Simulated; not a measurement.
# Be3N2 (P6_3/mmc): H_i (antibonding, by N), q = 0, part 2 of 2

Aim: the structure, spin and electronic states of H_i (antibonding, by N) in Be3N2 (P6_3/mmc) with charge 0. The model is a cell of 120 host atoms with 1 H put in.

Plane-wave PAW DFT, PBEsol and r2SCAN; relaxation and single points of a defect supercell.

So far: The structure; Relaxing the atoms, PBEsol.

### 3. Single point

Level of this step: plane-wave PAW DFT, PBEsol; single point of a neutral defect supercell on the structure relaxed with PBEsol.

The relaxed structure is kept and the sampling changed to a 2×2×2 shifted mesh. This run also reports how far each state near the gap is spread, and the spin density at the nuclei.

The sampling is now a 2×2×2 shifted mesh.

Input file q0_M1.point/input.yaml:

```yaml
crystal:
  checkpoint: "../q0_M1.relax.run"
  host: checkpoint
basis:
  ecutwfc: 420
  xc_grid: 2
hamiltonian:
  xc: pbesol
kpoints:
  mp_grid: { grid: [2, 2, 2], shift: [0.5, 0.5, 0.5] }
magnetization:
  spin_polarized: true
  initial_magnetization: 1
  spin_locking: { lock_magnetization: hard }
scf:
  occupations: { method: fermi_dirac, width: 0.01 }
  max_iter: 100
output:
  forces: true
  eigenvalues: true
  charged_corrections:
    epsilon: [4.54, 4.54, 5.47]
    static_epsilon: [11.71, 11.71, 32.82]
    defect_position: [0.5, 0.7713, 0.75]
  eigenstates: { localisation: true }
  populations: true
  efg: {}
checkpoint:
  read: "../q0_M1.relax.run"
  write: "../q0_M1.point.run"
  compress: false
  write_wavefunctions: false
  write_every: 100000
```

Launch:

```
> dft run input.yaml --threads 4 --pin off --max-ram 7536MiB --backend cpu --events-out ev --progress --plain --runs-dir out
```

Numbers of over 12 decimals in the logs are rounded to 6 here.

What it wrote:

```text
[...]
crystal.checkpoint: the structure is that of <dir>, a `relax` run, at its step 18: its result, under pbesol at a charge of 0 e; 121 atoms read, 0 with a starting moment; crystal.structure_sha256 for this input is
[...]
Crystal: 121 atoms, lattice volume = 812.349 Å³
Basis set: ecut = 420 eV, 15933 PW (Γ), exchange–correlation on 144×144×144 points (8 copies of the dense FFT grid, shifted against one another)
Bands: 314, of which v1, the nominal top of the filled ones, is band 193 counted from 1 (192 counted from 0)
Symmetry: 1 space group operations
[...]
k-points: 4 of 8 (time reversal used)
[...]
Starting moments: Σ|m| = 1 μB on 121 of 121 sites; this step starts from the density that it was given
[...]
iter 1 solved again at ethr=1.69e-7 eV; its pass at ethr=3.10e-3 eV (dr2=6.52e-4 eV) is discarded
[...]
SCF iter   6: F=-24819.082929 eV  HF=-24819.082929 eV  |F-HF|=4.54e-9  |Δ(HF+E_count)|=  7.02e-10  Δρ=4.98e-7 (↑4.03e-7 ↓4.98e-7)  dr2=5.89e-9  dr2_m=1.09e-10  M=1.000 μB ∫|m|=1.052 μB  ethr=5.58e-12  ⟨swp⟩=3.0  Hψ=4872  notcnv=0
SCF 1 converged in 6 iterations: F = -24819.082929 eV  dr2 = 5.89e-9
[...]
SCF converged after 6 iterations
Stability checked in part: among states of this total moment the steps that led to this state did not find it unstable. No probe was made; neither looks for a lower state of another moment (fixed_total_moment; see scf.lower_state_search)
Magnetization: 1.0000 μB (193.0000 up, 192.0000 down)
Absolute magnetization: 1.0542 μB (∫|ρ↑−ρ↓|, with the PAW one-centre terms)
[...]
Per-site moments (μB) at R_I (Å): [(0.000446204, 0.687596), (0.000156517, 0.687613), (0.00115082, 0.687800), [... 118 left out ...]
Free energy (F): -24819.082929 eV
[...]
Internal energy: -24819.082929 eV  (E = F + TS)
E sigma→0 (E₀):  -24819.082929 eV
Fermi energy:    9.505104 (↑ 10.432772, ↓ 8.921178) eV
[...]
--- Forces (eV/Å), atoms counted from 1 ---
  atom   1  Be     0.00025977     0.00833092     0.00427365
  atom   2  Be    -0.00123066    -0.00374705    -0.00344232
  [... 36 atoms left out ...]
  atom  39  Be    -0.00759480    -0.00044751     0.00469120
  [... 8 atoms left out ...]
  atom  48  Be     0.00057889    -0.00479477    -0.00216692
  [... 11 atoms left out ...]
  atom  60  N      0.00604002     0.00961713     0.00220776
  [... 15 atoms left out ...]
  atom  76  Be    -0.00190107    -0.00115405    -0.00268950
  [... 12 atoms left out ...]
  atom  89  N      0.00060911    -0.00579137     0.00204191
  [... 4 atoms left out ...]
  atom  94  Be    -0.00192171     0.00515663    -0.00310858
  [... 2 atoms left out ...]
  atom  97  Be     0.00835617    -0.00100818     0.00491308
  [... 9 atoms left out ...]
  atom 107  Be     0.00270685    -0.00126538    -0.00255307
  [... 10 atoms left out ...]
  atom 118  N     -0.00709501     0.01110210     0.00204372
  [... 2 atoms left out ...]
  atom 121  H     -0.00085835    -0.00036360     0.00235939
  max |Σ_I F_I| component: 4.89e-5 eV/Å
--- PAW observables at the nuclei: V_zz in 10²¹ V/m², potentials from the cell's mean, atoms counted from 1 ---
  [... 76 lines on atoms farther from the defect left out ...]
  atom  39  Be V_zz =    -0.301915   η = 0.2950   by run symmetry: allowed
            electrostatic potential = -243.471139 V   contact ρ = 235.565659 e/Å³   contact ρ_s (e/Å³): all electrons -0.019644, valence -0.015974
  [... 16 lines on atoms farther from the defect left out ...]
  atom  48  Be V_zz =    +1.207401   η = 0.0310   by run symmetry: allowed
[...]
atom  60  N  V_zz =    +2.324503   η = 0.1276   by run symmetry: allowed
[...]
atom  76  Be V_zz =    +1.210928   η = 0.0318   by run symmetry: allowed
[...]
atom  89  N  V_zz =    +2.323762   η = 0.1309   by run symmetry: allowed
[...]
atom  94  Be V_zz =    -0.275470   η = 0.2668   by run symmetry: allowed
[...]
atom  97  Be V_zz =    -0.301814   η = 0.2961   by run symmetry: allowed
[...]
atom 107  Be V_zz =    +1.208482   η = 0.0318   by run symmetry: allowed
[...]
atom 118  N  V_zz =    +2.324483   η = 0.1287   by run symmetry: allowed
[...]
atom 121  H  V_zz =    -0.268961   η = 0.0123   by run symmetry: allowed
[...]
--- Band table (eV; the first three rows and the last of 8) ---
[...]
[... further k-points left out ...]
--- Löwdin populations: 121 sites ---
  site symbol       q [e]    m [muB]
     0     Be      0.5212     0.0005
     1     Be      0.5208     0.0001
  [... 36 atoms left out ...]
    38     Be      0.5128    -0.0017
  [... 8 atoms left out ...]
    47     Be      0.5172     0.0004
  [... 11 atoms left out ...]
    59      N      6.8202     0.0647
  [... 15 atoms left out ...]
    75     Be      0.5173     0.0004
  [... 12 atoms left out ...]
    88      N      6.8202     0.0647
  [... 4 atoms left out ...]
    93     Be      0.5198     0.0004
  [... 2 atoms left out ...]
    96     Be      0.5127    -0.0017
  [... 9 atoms left out ...]
   106     Be      0.5173     0.0004
  [... 10 atoms left out ...]
   117      N      6.8201     0.0650
  [... 2 atoms left out ...]
   120      H      1.2493     0.5210
  spilling = 0.048929 (of n_electrons = 385.000000)
```

Elapsed: 4.3 min, on 4 threads of Arm Neoverse V1, shared host; peak memory 5.2 GiB; 16 min of CPU time.

The column dr2 measures how far the density is from self-consistency, as an energy; F and HF (Harris–Foulkes) agree once it is small.

Under PBEsol at a 2×2×2 shifted mesh the largest force component on this structure is 0.01 eV/Å.

States next to the filling edge at the first k-point, on the run's own zero (eigenstates.tsv). The participation number counts the atoms that a state is spread over, of 121; bands count from 0.

```
spin  band  energy (eV)  occupation  participation  largest share on  share
down   186        7.228        1.00           63.0              N111   0.03
down   187        7.329        1.00           55.9               N30   0.03
down   188        7.407        1.00           61.2               N85   0.03
down   189        7.411        1.00           61.0               N57   0.04
down   190        7.424        1.00           59.0               N87   0.04
down   191        7.715        1.00           64.7              N115   0.02
down   192       10.051        0.00            6.9              H121   0.35
down   193       12.291        0.00           99.8              Be16   0.02
down   194       12.329        0.00           86.2              Be46   0.02
down   195       12.498        0.00           81.9              Be78   0.03
down   196       12.909        0.00           95.0              Be16   0.02
  up   187        7.317        1.00           55.8               N30   0.03
  up   188        7.398        1.00           60.6               N56   0.04
  up   189        7.400        1.00           60.4               N85   0.03
  up   190        7.413        1.00           58.5               N87   0.04
  up   191        7.704        1.00           64.2               N57   0.03
  up   192        9.007        1.00            7.6              H121   0.33
  up   193       12.284        0.00          100.6              Be16   0.02
  up   194       12.323        0.00           86.3              Be46   0.02
  up   195       12.468        0.00           82.3              Be78   0.03
  up   196       12.899        0.00           95.4              Be76   0.02
  up   197       12.956        0.00           89.0              Be45   0.03
```

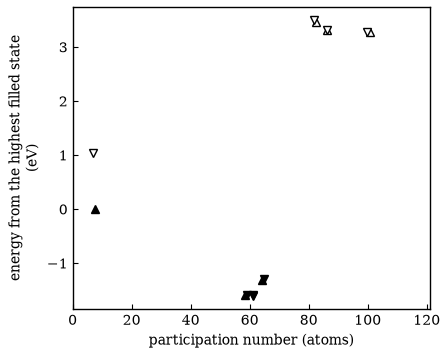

States next to the filling edge at the first k-point: energy against spread. Filled marks are occupied, open marks empty; triangles up and down are the spins.

Under PBEsol at the first k-point of a 2×2×2 shifted mesh, the highest filled state is spin up, spread over 8 of 121 atoms, and the lowest empty one, 1.04 eV above it, is spin down, spread over 7 of 121 atoms.

Valence electrons by atom (Löwdin), nearest atoms first, with the excess over far atoms of the same element, which can also hold differences between inequivalent host sites (the log counts sites from 0):

```
 atom  distance from the centre (Å)  electrons  excess
 N118                          1.05      6.820  -0.014
 H121                          1.22      1.249       -
Be107                          1.45      0.517  -0.002
 Be48                          1.45      0.517  -0.002
 Be97                          1.92      0.513  -0.007
 Be94                          2.01      0.520   0.000
  N89                          2.03      6.820  -0.014
  N60                          2.03      6.820  -0.014
```

The largest moments in the atoms' spheres: H121 0.35, N118 0.05, N89 0.05, N60 0.05, N110 0.04, N51 0.04 μB.

Contact couplings A = (2/3) μ0 ge μB gN μN ρs / (2S h), for each element's most abundant magnetic isotope:

```
atom  isotope  distance from the centre (Å)  contact spin density (e/Å³)  A (MHz)
H121       1H                          1.22                         1.48    977.6
N110      14N                          2.90                        0.274     13.1
 N79      14N                          3.38                        0.274     13.1
 N51      14N                          2.90                        0.274     13.1
N118      14N                          1.05                        0.254     12.2
 N60      14N                          2.03                        0.253     12.1
 N89      14N                          2.03                        0.253     12.1
N109      14N                          3.58                       0.0969      4.6
 N50      14N                          4.34                       0.0965      4.6
 N81      14N                          4.34                       0.0956      4.6
```

### 4. Single point, r2SCAN

r2SCAN on the same structure is run to see how far the result rests on the functional, though not on the errors that semilocal functionals share; the sampling changes too, to one point at (¼, ¼, ¼), so differences hold both changes. This run also reports how far each state near the gap is spread, and the spin density at the nuclei.

The sampling is now one point at (¼, ¼, ¼).

Input file q0_M1.r2scan/input.yaml:

```yaml
crystal:
  checkpoint: "../q0_M1.relax.run"
  host: checkpoint
basis:
  ecutwfc: 500
  xc_grid: 2
hamiltonian:
  xc: r2scan
kpoints:
  mp_grid: { grid: [1, 1, 1], shift: [0.25, 0.25, 0.25] }
magnetization:
  spin_polarized: true
  initial_magnetization: 1
  spin_locking: { lock_magnetization: hard }
scf:
  occupations: { method: fermi_dirac, width: 0.01 }
  max_iter: 100
output:
  forces: true
  eigenvalues: true
  charged_corrections:
    epsilon: [4.54, 4.54, 5.47]
    static_epsilon: [11.71, 11.71, 32.82]
    defect_position: [0.5, 0.7713, 0.75]
  eigenstates: { localisation: true }
  populations: true
  efg: {}
  band_densities: [{ bands: [v1, v1] }, { bands: [c1, c1] }]
  write_density: true
  write_potential: true
  volumetric_format: npy
checkpoint:
  write: "../q0_M1.r2scan.run"
  compress: false
  write_wavefunctions: false
  write_every: 100000
```

What it wrote:

```text
[...]
Warning: This run holds its total moment fixed (magnetization.spin_locking.lock_magnetization: hard) and mixes its density by anderson or broyden (scf.mixing.algorithm, typed or taken by auto). [...]
[...]
Crystal: 121 atoms, lattice volume = 812.349 Å³
Basis set: ecut = 500 eV, 20549 PW (Γ), exchange–correlation on 144×144×144 points (8 copies of the dense FFT grid, shifted against one another)
Bands: 314, of which v1, the nominal top of the filled ones, is band 193 counted from 1 (192 counted from 0)
Symmetry: 1 space group operations
[...]
k-points: 1
[...]
Starting moments: Σ|m| = 1 μB on 1 of 121 sites
[...]
--- Löwdin populations: 121 sites ---
  site symbol       q [e]    m [muB]
     0     Be      0.5051     0.0003
     1     Be      0.5047    -0.0000
[...]
38     Be      0.4971    -0.0039
[...]
47     Be      0.4991    -0.0008
[...]
59      N      6.8727     0.0670
[...]
75     Be      0.4991    -0.0008
[...]
88      N      6.8726     0.0673
[...]
93     Be      0.5040     0.0002
  [... 2 atoms left out ...]
    96     Be      0.4970    -0.0040
  [... 9 atoms left out ...]
   106     Be      0.4991    -0.0008
  [... 10 atoms left out ...]
   117      N      6.8725     0.0674
  [... 2 atoms left out ...]
   120      H      1.2410     0.5729
  spilling = 0.045488 (of n_electrons = 385.000000)
--- Band densities, each state counted as filled ---
  window                                       electrons  max residual (eV)  cut levels
  bands: [v1, v1]                    1.000000 + 1.000000             2.5e-4           0
  bands: [c1, c1]                    1.000000 + 1.000000             1.9e-4           0
[key lines of the parts left out:]
SCF converged after 14 iterations
Magnetization: 1.0000 μB (193.0000 up, 192.0000 down)
Free energy (F): -25346.170019 eV
Fermi energy:    9.619707 (↑ 10.803573, ↓ 9.070206) eV
```

Elapsed: 2.3 min, on 4 threads; peak memory 3.6 GiB; 8.9 min of CPU time.

Under r2SCAN at one point at (¼, ¼, ¼) the largest force component on this structure is 0.05 eV/Å.

Under r2SCAN at one point at (¼, ¼, ¼), the highest filled state is spin up, spread over 8 of 121 atoms, and the lowest empty one, 1.90 eV above it, is spin down, spread over 6 of 121 atoms.

The largest moments in the atoms' spheres: H121 0.40, N89 0.05, N118 0.05, N60 0.05, N51 0.05, N110 0.05 μB.

Contact couplings A = (2/3) μ0 ge μB gN μN ρs / (2S h), for each element's most abundant magnetic isotope:

```
atom  isotope  distance from the centre (Å)  contact spin density (e/Å³)  A (MHz)
H121       1H                          1.22                         1.75   1159.4
N118      14N                          1.05                        0.340     16.3
 N89      14N                          2.03                        0.340     16.3
 N60      14N                          2.03                        0.339     16.2
N110      14N                          2.90                        0.328     15.7
```

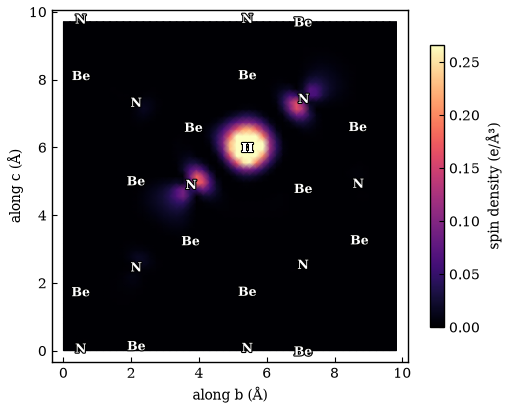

Spin density in the bc plane at fractional x = 0.500, through the centre, with atoms of Be and N and H within 0.45 Å of it.

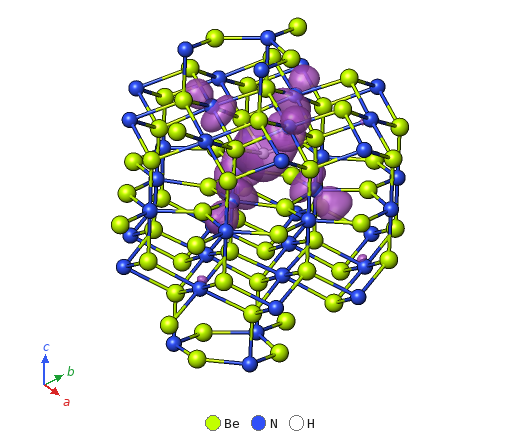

Surface of spin density = 0.014 e/Å³, which holds about 70 % of the integral of its size. Atoms within 5.5 Å of the centre are drawn.

From the caveats of place-levels on the PBEsol run of this state at a 2×2×2 shifted mesh, each cut to its opening words:

- charge 0 (1 μB): the far atoms show a dipole or second moment of the defect's charge, for which the correction takes or leaves out 0.121 eV: further moments aren't read, and [...]

### 5. What came out

| Item | Value |
| --- | --- |
| charge | 0 |
| total moment | 1.00 μB, locked in the input |
| energy gained in the first finished relaxation of this state as set up | 4.26 eV, from the start as set up |
| largest displacement from the places given at the start (PBEsol) | 1.22 Å |
| neighbours of H121 (PBEsol) | Be 1.69, Be 1.70, Be 1.70, N 1.98, N 1.98, N 1.98 Å |
| highest filled state at the first k-point (PBEsol, 2×2×2 shifted mesh) | spin up, spread over 8 of 121 atoms |
| lowest empty state at the first k-point (PBEsol, 2×2×2 shifted mesh) | 1.04 eV above it, spin down, spread over 7 of 121 atoms |
| largest moment in an atom's sphere (PBEsol, 2×2×2 shifted mesh) | 0.35 μB on H121 |
| largest contact hyperfine coupling (PBEsol, 2×2×2 shifted mesh) | 978 MHz (1H, H121) |
| highest filled state at the first k-point (r2SCAN, one point at (¼, ¼, ¼)) | spin up, spread over 8 of 121 atoms |
| lowest empty state at the first k-point (r2SCAN, one point at (¼, ¼, ¼)) | 1.90 eV above it, spin down, spread over 6 of 121 atoms |
| largest moment in an atom's sphere (r2SCAN, one point at (¼, ¼, ¼)) | 0.40 μB on H121 |
| largest contact hyperfine coupling (r2SCAN, one point at (¼, ¼, ¼)) | 1159 MHz (1H, H121) |

In words: At charge 0 the cell relaxes by 4.26 eV from its start (a figure that depends in part on that start) in its first finished relaxation; after the last one (PBEsol) atoms stand up to 1.22 Å from the places given at the start; at the first k-point (PBEsol, 2×2×2 shifted mesh) the highest filled state is spread over 8 of 121 atoms and the lowest empty one lies 1.04 eV above it. place-levels (PBEsol) holds charge 0 at 1 μB, and puts (+1/0) at 3.35 eV (no change of the lowest state) and (0/−1) at 1.21 eV (no change of the lowest state) above the valence top, with a gap of 3.25 eV. The energy fell by 4.265 eV from the randomly displaced start; against the sites as typed, H121 ends farthest off, by 1.22 Å. H121 ends 1.22 Å from where it was put, so the defect's name tells the start alone. Limits (PBEsol results): PBEsol makes the gap too small and tends to spread out bound carriers.

[Logs are printed without paths, hosts, clocks, repeated set-up lines and the standing remarks that a program may print on its own settings, such as how far it seeks lower states.]

[Hosts, paths, dates, database ids (printed as entryN), source tags and the programs' standing remarks are cut or masked in the printed files.]

[A defect's name tells the site on which it was built; relaxed atoms can leave that site.]

[For some hosts the program warned that the k-mesh of the response run may be too coarse for force constants and the static dielectric constant; such warnings are not shown here.]
